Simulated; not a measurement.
# K₂CaC₂O₆: the ³⁹K central transition at 9.4 and 18.8 T

K₂CaC₂O₆ (space group R3̄m, No. 166). The field gradients at the nuclei come from a PBEsol calculation by the program. ³⁹K has spin 3/2. Drawn is its central transition under fast spinning, to second order in the quadrupolar coupling, with 18 ppm of broadening; dotted lines mark the isotropic shift.

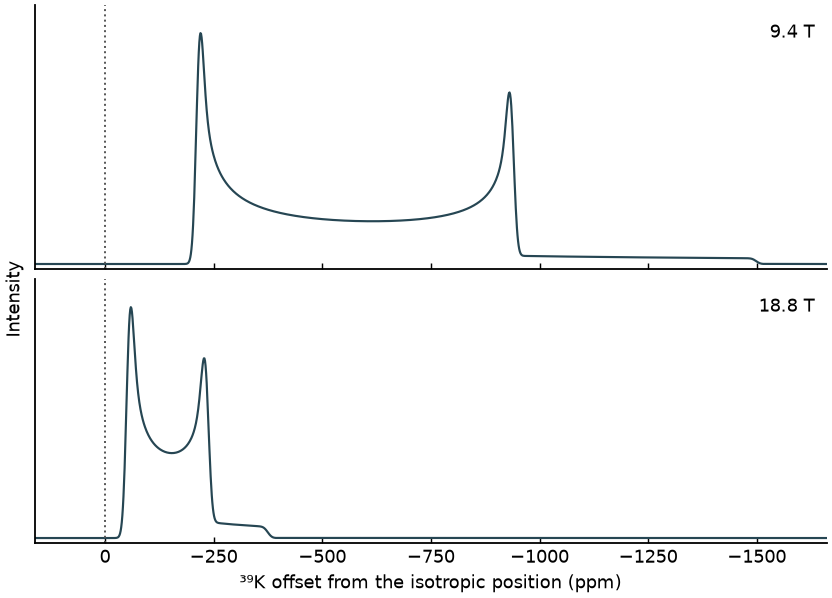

| site | neighbours | atoms in the computed cell | C_Q (MHz) | η |
| --- | --- | --- | --- | --- |
| K | nine O at 2.82 to 2.98 Å | 2 | 2.90 | 0.00 |

One site gives one such line: its steps and horns come from crystallites in all orientations, not from several sites. The second-order effect pulls the line to the right of its isotropic position, the centre of gravity of K by 599.4 ppm at 9.4 T and by 149.8 ppm at 18.8 T. In ppm it falls with the square of the field, so the width shrinks by the same factor, 4.0.

Cost of the run (SCF and fields at the nuclei, PBEsol, K2CaC2O6, 11 atoms, k-mesh 4×4×4, cutoff 420 eV): 1.5 s of wall time on 4 threads of Arm Neoverse V2, shared host.
